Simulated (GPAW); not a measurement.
**Li2HN (Imm2): G0W0 on several meshes in GPAW**

Aim: the GW shift of Li2HN (Imm2) against the k mesh.

Calculated with GPAW 26.7.0; LDA and many-body steps on it, plane waves.

## (1) Set-up

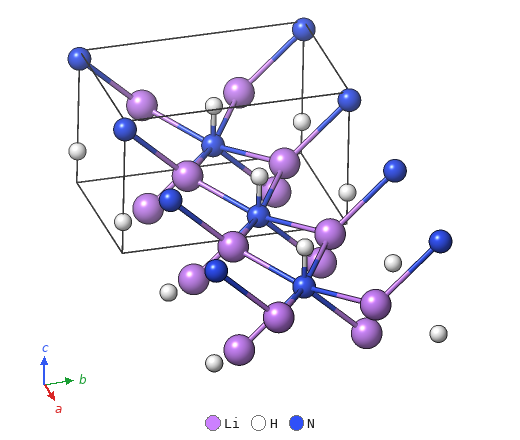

The starting structure, seen slightly off an axis (lithium purple, hydrogen white, nitrogen blue). 3×1×1 cells are drawn. This picture shows the conventional cell, with its axes. Bonds to atoms that aren't drawn are left out. Some periodic images of atoms are drawn too.

Structure file:

```cif
data_structure
_symmetry_space_group_name_H-M 'Imm2'
_symmetry_Int_Tables_number 44
_cell_length_a 3.5464
_cell_length_b 5.4148
_cell_length_c 3.4551
_cell_angle_alpha 90.000
_cell_angle_beta 90.000
_cell_angle_gamma 90.000
_cell_volume 66.35
loop_
_atom_site_label
_atom_site_type_symbol
_atom_site_symmetry_multiplicity
_atom_site_Wyckoff_symbol
_atom_site_fract_x
_atom_site_fract_y
_atom_site_fract_z
_atom_site_occupancy
Li1 Li 4 d 0.50000 0.78388 0.02204 1
H1 H 2 a 0.00000 0.00000 0.23749 1
N1 N 2 a 0.00000 0.00000 0.93843 1
```

The cell and positions are those that the Materials Project relaxed with its own functionals (PBE, PBE+U or r2SCAN), kept fixed.

## (2) Empty states on the mesh, 4×4×4 mesh, 121 bands

This step: GPAW 26.7.0; DFT, LDA, plane waves, PAW.

The sums over transitions need many empty states on a uniform mesh; this step solves for them.

The input, run.py:

```python
import json
import numpy as np
from gpaw.mpi import world
from gpaw import GPAW

calc = GPAW('gs.gpw').fixed_density(kpts={'size': (4, 4, 4), 'gamma': True},
    parallel={'domain': 1, 'band': 1},
    txt='nscf.txt')
calc.diagonalize_full_hamiltonian(nbands=121)
calc.write('full.gpw', mode='all')
res = {}
kpts = calc.get_ibz_k_points()
res['kpts'] = kpts
res['eigenvalues'] = [calc.get_eigenvalues(kpt=k) for k in range(len(kpts))]
res['n_electrons'] = calc.get_number_of_electrons()

if world.rank == 0:
    with open('result.json', 'w') as f:
        json.dump(res, f, default=lambda x: x.tolist())
```

Command:

```console
> mpirun -n 4 gpaw python run.py
```

Numbers of over 12 decimals in the logs are rounded to 6 here.

Log:

```text
Diagonalizing LCAO Hamiltonian
Converting LCAO to pw mode
convergence criteria:
- Maximum integral of absolute [eigenst]ate change: 4e-08 eV^2 / valence electron
maximum number of iterations: 100

SCF iterations
|iter     |     time |      energy | eigst |  dens |
|iter:   1|  |             | +1.24 |       |
|iter:   2|  |             | -1.06 |       |
|iter:   3|  |             | -2.75 |       |
|iter:   4|  |             | -4.54 |       |
|iter:   5|  |             | -5.99 |       |
|iter:   6|  |             | -7.57c|       |
SCF steps: 6
  __  _  _
 | _ |_)|_||  |
 |__||  | ||/\| - 26.7.0

Input parameters:
  mode=PW(ecut=600.0),
  convergence={'density': 1e-06, 'bands': -3},
  gpts=array([21, 21, 21]),
  kpts=MonkhorstPack(size=(4, 4, 4), gamma=True),
  maxiter=100,
  nbands=12,
  occupations=Occupations(name='fermi-dirac', width=0.001, fixmagmom=False),
  parallel={'domain': 1, 'band': 1},
  xc=XC(name='LDA')
Matrix size: 1112x1112
# Writing to full.gpw (mode='all')
  [... matrices ...]

timing:  # [seconds]
  Total: 6.815  # ━━━━━━━━━━━━━━━━━━━━━━━━━━━━━━━━━━━━━━━━━━━━━━━━━━━━━━━━━━━
```

Wall time 9.8 s (4 MPI ranks of Arm Neoverse V2, shared host); peak memory 1.1 GiB.

Numbers from this step:

```yaml
gap: 2.641 eV
k_of_the_valence_top: 0, 0, 0
k_of_the_conduction_bottom: 0.5, 0.5, 0.5
least_direct_gap: 2.817 eV
k_points_computed: 18
lowest_point_of_the_top_converged_band_above_the_valence_top: 122.3728 eV
```

On this mesh the gap is 2.641 eV.

## (3) 4×4×4

Now the one-shot GW correction: screening in the RPA, then the self-energy of the levels asked for.

This step: G0W0 on LDA, plane waves, PAW.

The input, run.py:

```python
import json
import numpy as np
from gpaw.mpi import world
from gpaw.response.g0w0 import G0W0

gw = G0W0('full.gpw',
    filename='gw',
    kpts=[0, 17],
    bands=(2, 6),
    ecut=39,
    nbands=18,
    integrate_gamma='WS',
    ppa=True)
gw.calculate()
res = {mode: {k: v for k, v in r.items() if k != 'sigma_eskwn'}
       for mode, r in gw.all_results.items()}

if world.rank == 0:
    with open('result.json', 'w') as f:
        json.dump(res, f, default=lambda x: x.tolist())
```

Command:

```console
> mpirun -n 4 gpaw python run.py
```

Log:

```text
Using integrator: PointIntegrator
FrequencyGridDescriptor(from 0.000+0.000j to 0.000+27.211j eV, 2 points)
Nonperiodic BCs:  [False False False]
Using integrator: PointIntegrator
FrequencyGridDescriptor(from 0.000+0.000j to 0.000+27.211j eV, 2 points)
Nonperiodic BCs:  [False False False]
  ___  _ _ _
 |   || | | |
 | | || | | |
 |__ ||_____|
 |___|

BZ k-points: Symmetries present (total): 4

  [... matrices ...]
64 k-points: 4 x 4 x 4 Monkhorst-Pack grid + [1/8,1/8,1/8]
18 k-points in the irreducible part of the Brillouin zone
       k-points in crystal coordinates                weights
   0:     0.00000000    0.00000000    0.00000000          1/64
   1:     0.25000000   -0.25000000   -0.25000000          2/64
   2:     0.25000000   -0.25000000    0.00000000          4/64
   3:     0.25000000   -0.25000000    0.25000000          2/64
   4:     0.25000000    0.00000000   -0.25000000          4/64
   5:     0.25000000    0.00000000    0.00000000          4/64
   6:     0.25000000    0.25000000   -0.25000000          2/64
   7:     0.25000000    0.25000000    0.25000000          2/64
   8:     0.50000000    0.00000000    0.00000000          2/64
   9:     0.50000000    0.00000000    0.25000000          8/64
          ...
  17:     0.50000000    0.50000000    0.50000000          1/64

Distributing spins, k-points and bands (1 x 2 x 4) over 4 processes
Number of blocks: 1

Quasi particle states:
k-points (IBZ indices): [0, 17]
Band range: (2, 6)
  [... matrices ...]
Computational parameters:
Plane wave cut-off: 39 eV
Number of bands: 18
Coulomb cutoff: None
Broadening: 0.1 eV

fxc modes: GW
Kernel: RPA
Using Godby-Needs plasmon-pole approximation:
  Fitting energy: i*E0, E0 = 1.000 Hartree
Summing all q:

Calculating screened Coulomb potential
No Coulomb truncation
FrequencyGridDescriptor(from 0.000+0.000j to 0.000+27.211j eV, 2 points)
Removing empty qpoint cache files...

Calculating chi0 body with:
    Ground state adapter containing:
    Number of spins: 1
    Number of kpoints: 64
    Number of irreducible kpoints: 18
    Number of completely occupied states: 4
    Number of partially occupied states: 4
    Occupied states memory: 0.565247 M / cpu

    Linear response parametrization:
    q_c: [0.0, 0.0, 0.0]
    Number of frequency points: 2
    Planewave cutoff: 39.0
    Number of bands: 18
    Number of planewaves: 15
    Broadening (eta): 1e-06
    comm.size: 4
    kncomm.size: 4
    blockcomm.size: 1

    Memory estimate of potentially large arrays:
        chi0_wGG: 0.00686646 M / cpu
Integrating chi0 body.

Symmetries of q_c:
    Direct symmetries (Uq -> q): 4
    Indirect symmetries (TUq -> q): 4
In total 8 allowed symmetries.

  [... matrices ...]
18 groups of equivalent kpoints. 71.875% reduction.

Integral kind: response function
Integrating chi0 head and wings.

Symmetries of q_c:
    Direct symmetries (Uq -> q): 4
    Indirect symmetries (TUq -> q): 4
In total 8 allowed symmetries.

  [... matrices ...]
18 groups of equivalent kpoints. 71.875% reduction.

Integral kind: response function wings

Calculating chi0 body with:
    Ground state adapter containing:
    Number of spins: 1
    Number of kpoints: 64
    Number of irreducible kpoints: 18
    Number of completely occupied states: 4
    Number of partially occupied states: 4
    Occupied states memory: 0.565247 M / cpu

    Linear response parametrization:
[... the further q-points ...]

Results:
f:      Occupation numbers
eps:     KS-eigenvalues [eV]
vxc:     KS vxc [eV]
exx:     Exact exchange [eV]
sigma:   Self-energies [eV]
dsigma:  Self-energy derivatives
Z:       Renormalization factors
qp:      QP-energies [eV]

k-point 0 (0): (0.000, 0.000, 0.000)                GW
band       f     eps     vxc     exx   sigma  dsigma       Z      qp
                                                                   GW
   2   1.000   1.488 -16.703 -20.425   3.496  -0.269   0.788   1.310
   3   1.000   1.522 -16.704 -20.591   3.630  -0.271   0.787   1.319
   4   0.000   4.339 -11.528  -6.910  -3.137  -0.210   0.826   5.562
   5   0.000   8.494  -9.980  -4.517  -3.206  -0.202   0.832  10.372

k-point 1 (17): (0.500, 0.500, 0.500)                GW
band       f     eps     vxc     exx   sigma  dsigma       Z      qp
                                                                   GW
   2   1.000  -0.544 -14.335 -18.977   3.574  -0.283   0.779  -1.376
   3   1.000   0.192 -14.833 -19.060   3.617  -0.279   0.782  -0.285
   4   0.000   4.163  -9.620  -4.947  -3.053  -0.200   0.833   5.513
   5   0.000   9.917 -11.087  -5.369  -3.469  -0.221   0.819  11.759
```

The job ended after 6.9 s (4 MPI ranks; peak memory 0.85 GiB; 27 s of CPU time).

Numbers from this step:

* G0W0 gap on the points computed: 4.194 eV
* least direct G0W0 gap on the computed points: 4.243 eV
* Z at the valence top: 0.7870
* Z at the conduction bottom: 0.8334
* starting gap on the mesh: 2.641 eV
* k of the valence top: 0, 0, 0
* k of the conduction bottom: 0.5, 0.5, 0.5

The gap on the mesh goes from 2.64 eV to 4.19 eV, a correction of +1.55 eV.

## (4) Empty states on the mesh, 6×6×6 mesh, 28 bands

This step: DFT, LDA, plane waves, PAW.

The input, run.py:

```python
import json
import numpy as np
from gpaw.mpi import world
from gpaw import GPAW

calc = GPAW('gs.gpw').fixed_density(kpts={'size': (6, 6, 6), 'gamma': True},
    nbands=34,
    convergence={'bands': 28},
    txt='nscf.txt')
calc.write('full.gpw', mode='all')
res = {}
kpts = calc.get_ibz_k_points()
res['kpts'] = kpts
res['eigenvalues'] = [calc.get_eigenvalues(kpt=k) for k in range(len(kpts))]
res['n_electrons'] = calc.get_number_of_electrons()

if world.rank == 0:
    with open('result.json', 'w') as f:
        json.dump(res, f, default=lambda x: x.tolist())
```

Command:

```console
> mpirun -n 4 gpaw python run.py
```

Log:

```text
Diagonalizing LCAO Hamiltonian
Converting LCAO to pw mode
convergence criteria:
- Maximum integral of absolute [eigenst]ate change: 4e-08 eV^2 / valence electron
maximum number of iterations: 100

SCF iterations
|iter     |     time |      energy | eigst |  dens |
|iter:   1|  |             | +3.56 |       |
|iter:   2|  |             | +1.91 |       |
|iter:   3|  |             | +0.05 |       |
[...]
|iter:   9|  |             | -6.46 |       |
|iter:  10|  |             | -7.10 |       |
|iter:  11|  |             | -7.74c|       |
SCF steps: 11
  __  _  _
 | _ |_)|_||  |
 |__||  | ||/\| - 26.7.0

Input parameters:
  mode=PW(ecut=600.0),
  convergence={'bands': 28},
  gpts=array([21, 21, 21]),
  kpts=MonkhorstPack(size=(6, 6, 6), gamma=True),
  maxiter=100,
  nbands=34,
  occupations=Occupations(name='fermi-dirac', width=0.001, fixmagmom=False),
  parallel={},
  xc=XC(name='LDA')
# Writing to full.gpw (mode='all')
  [... matrices ...]

timing:  # [seconds]
  Total: 0.043  # ━━━━━━━━━━━━━━━━━━━━━━━━━━━━━━━━━━━━━━━━━━━━━━━━━━━━━━━━━━━
```

Wall time 10 s (4 MPI ranks); peak memory 0.68 GiB.

This step gave:

* gap: 2.641 eV
* k of the valence top: 0, 0, 0
* k of the conduction bottom: 0.5, 0.5, 0.5
* least direct gap: 2.817 eV
* k points computed: 46
* lowest point of the top converged band, above the valence top: 39.22 eV

On this mesh the gap is 2.641 eV.

## (5) 6×6×6

This step: G0W0 on LDA, plane waves, PAW.

The input, run.py:

```python
import json
import numpy as np
from gpaw.mpi import world
from gpaw.response.g0w0 import G0W0

gw = G0W0('full.gpw',
    filename='gw',
    kpts=[0, 45],
    bands=(2, 6),
    ecut=39,
    nbands=18,
    integrate_gamma='WS',
    ppa=True)
gw.calculate()
res = {mode: {k: v for k, v in r.items() if k != 'sigma_eskwn'}
       for mode, r in gw.all_results.items()}

if world.rank == 0:
    with open('result.json', 'w') as f:
        json.dump(res, f, default=lambda x: x.tolist())
```

Command:

```console
> mpirun -n 4 gpaw python run.py
```

Log:

```text
Using integrator: PointIntegrator
FrequencyGridDescriptor(from 0.000+0.000j to 0.000+27.211j eV, 2 points)
Nonperiodic BCs:  [False False False]
Using integrator: PointIntegrator
FrequencyGridDescriptor(from 0.000+0.000j to 0.000+27.211j eV, 2 points)
Nonperiodic BCs:  [False False False]
  ___  _ _ _
 |   || | | |
 | | || | | |
 |__ ||_____|
 |___|

BZ k-points: Symmetries present (total): 4

  [... matrices ...]
216 k-points: 6 x 6 x 6 Monkhorst-Pack grid + [1/12,1/12,1/12]
46 k-points in the irreducible part of the Brillouin zone
       k-points in crystal coordinates                weights
   0:     0.00000000    0.00000000    0.00000000          1/216
   1:     0.16666667   -0.16666667   -0.16666667          2/216
   2:     0.16666667   -0.16666667    0.00000000          4/216
[...]
9:     0.33333333   -0.33333333    0.00000000          4/216
          ...
  45:     0.50000000    0.50000000    0.50000000          1/216

Distributing spins, k-points and bands (1 x 2 x 4) over 4 processes
Number of blocks: 1

Quasi particle states:
k-points (IBZ indices): [0, 45]
Band range: (2, 6)
  [... matrices ...]
Computational parameters:
Plane wave cut-off: 39 eV
Number of bands: 18
Coulomb cutoff: None
Broadening: 0.1 eV

fxc modes: GW
Kernel: RPA
Using Godby-Needs plasmon-pole approximation:
  Fitting energy: i*E0, E0 = 1.000 Hartree
Summing all q:

Calculating screened Coulomb potential
No Coulomb truncation
FrequencyGridDescriptor(from 0.000+0.000j to 0.000+27.211j eV, 2 points)
Removing empty qpoint cache files...

Calculating chi0 body with:
    Ground state adapter containing:
    Number of spins: 1
    Number of kpoints: 216
    Number of irreducible kpoints: 46
    Number of completely occupied states: 4
[...]
q_c: [1.3877787807814457e-17, 1.3877787807814457e-17, 1.3877787807814457e-17]
    Number of frequency points: 2
    Planewave cutoff: 39.0
    Number of bands: 18
    Number of planewaves: 15
    Broadening (eta): 1e-06
    comm.size: 4
    kncomm.size: 4
    blockcomm.size: 1

    Memory estimate of potentially large arrays:
        chi0_wGG: 0.00686646 M / cpu
Integrating chi0 body.

Symmetries of q_c:
    Direct symmetries (Uq -> q): 4
    Indirect symmetries (TUq -> q): 4
In total 8 allowed symmetries.

  [... matrices ...]
46 groups of equivalent kpoints. 78.703704% reduction.

Integral kind: response function
Integrating chi0 head and wings.

Symmetries of q_c:
    Direct symmetries (Uq -> q): 4
    Indirect symmetries (TUq -> q): 4
In total 8 allowed symmetries.

  [... matrices ...]
46 groups of equivalent kpoints. 78.703704% reduction.

Integral kind: response function wings

Calculating chi0 body with:
    Ground state adapter containing:
    Number of spins: 1
    Number of kpoints: 216
    Number of irreducible kpoints: 46
    Number of completely occupied states: 4
    Number of partially occupied states: 4
[... the further q-points ...]

Results:
f:      Occupation numbers
eps:     KS-eigenvalues [eV]
vxc:     KS vxc [eV]
exx:     Exact exchange [eV]
sigma:   Self-energies [eV]
dsigma:  Self-energy derivatives
Z:       Renormalization factors
qp:      QP-energies [eV]

k-point 0 (0): (0.000, 0.000, 0.000)                GW
band       f     eps     vxc     exx   sigma  dsigma       Z      qp
                                                                   GW
   2   1.000   1.488 -16.703 -20.388   3.474  -0.269   0.788   1.322
   3   1.000   1.522 -16.704 -20.554   3.602  -0.271   0.787   1.326
   4   0.000   4.339 -11.528  -6.968  -3.090  -0.209   0.827   5.555
[...]
k-point 1 (45): (0.500, 0.500, 0.500)                GW
band       f     eps     vxc     exx   sigma  dsigma       Z      qp
                                                                   GW
[...]
4   0.000   4.163  -9.620  -4.981  -3.021  -0.199   0.834   5.512
   5   0.000   9.917 -11.087  -5.378  -3.461  -0.220   0.819  11.760
```

It took 32 s on 4 MPI ranks; peak memory 0.86 GiB; 2.1 min of CPU time.

This step gave:

| Item | Value |
| --- | --- |
| G0W0 gap on the points computed | 4.186 eV |
| least direct G0W0 gap on the computed points | 4.229 eV |
| Z at the valence top | 0.7869 |
| Z at the conduction bottom | 0.8342 |
| starting gap on the mesh | 2.641 eV |
| k of the valence top | 0, 0, 0 |
| k of the conduction bottom | 0.5, 0.5, 0.5 |

Against G0W0 in GPAW (4×4×4 mesh, 18 bands, screening to 39 eV, Godby-Needs plasmon pole), the gap moves by −0.008 eV.

## (6) Side by side

Times are wall times on 4 MPI ranks of Arm Neoverse V2, shared host, good to a factor of about two.

| run | mesh | bands | screening cutoff (eV) | DFT gap (eV) | gap on the mesh (eV) | direct (eV) | time |
| --- | --- | --- | --- | --- | --- | --- | --- |
| 4×4×4 | 4×4×4 | 18 | 39 | 2.641 | 4.194 | 4.243 | 6.9 s |
| 6×6×6 | 6×6×6 | 18 | 39 | 2.641 | 4.186 | 4.229 | 32 s |

## (7) Results

- 4×4×4: 4.194 eV
- 6×6×6: 4.186 eV
- known limits: not at the basis limit; coarse k mesh

6×6×6: −0.008 eV against 4×4×4. Bands and cutoff are finite, so the gap is not at the basis limit. The miss can reach some tenths of an eV and take either sign; the mesh is an error of its own. These stock PAW sets were not made for GW. In the G0W0 runs levels were corrected at 2 k points alone, so a gap called «on the mesh» is the least over those, and an edge elsewhere would be missed. The 4×4×4 mesh is coarse for this cell, which bears on the long-range parts of exchange and screening. Mesh or cutoff lie under what a gap needs, so these runs test behaviour and cost; their gaps are not to be quoted.

[Paths, hosts, dates, memory and timing lines, banners, echoed tables and standing remarks are left out of the program output.]

[Logs are printed without paths, hosts, clocks, repeated set-up lines and the standing remarks that a program may print on its own settings, such as how far it seeks lower states.]

[Runs of the session that timed out or met a known fault of the program may be left out.]

[Hosts, paths, dates, database ids (printed as entryN), source tags and the programs' standing remarks are cut or masked in the printed files.]
